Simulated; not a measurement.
# TiB₂: density of states by element and shell

TiB₂, hexagonal, space group P6/mmm (No. 191), with a = 3.029 Å and c = 3.228 Å. Computed with RPBE (a plane-wave cutoff of 420 eV and 18 × 18 × 12 k-points); the density of states was taken on 24 × 24 × 20 k-points. Zero is the Fermi level.

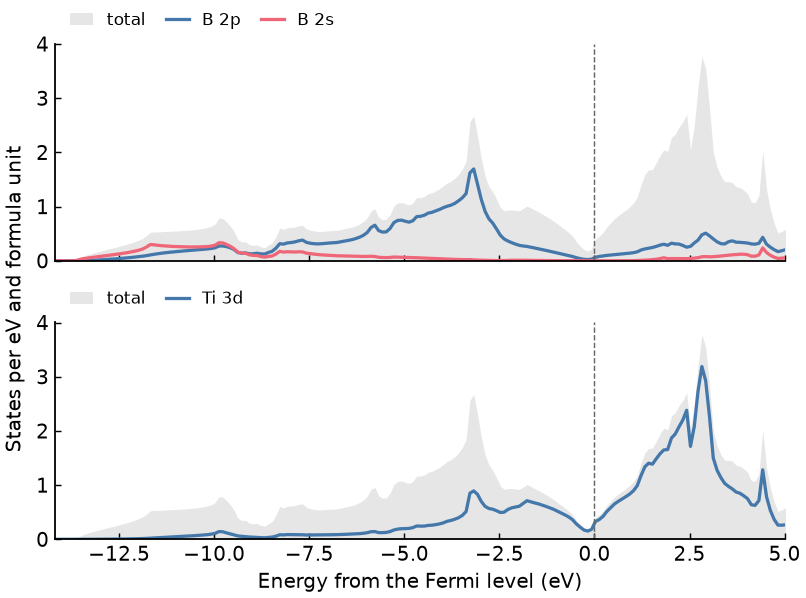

At the Fermi level lie 0.34 states per eV and formula unit, mostly Ti 3d (82 %) with B 2p (16 %). From the Fermi level filled states run without a break down to −13.6 eV; the lowest 1 eV of this range is a mix of B 2s (46 %) and Ti 4s (33 %). The tallest filled peak in the plot stands near −3.2 eV and is mainly B 2p (63 %) with Ti 3d (33 %).

Run time: 10 s on 2 threads of AMD EPYC 7R43 (Zen 3), shared host (SCF, bands and DOS, RPBE, TiB2, 3 atoms, k-mesh 18×18×12, cutoff 420 eV, dense mesh 24×24×20).
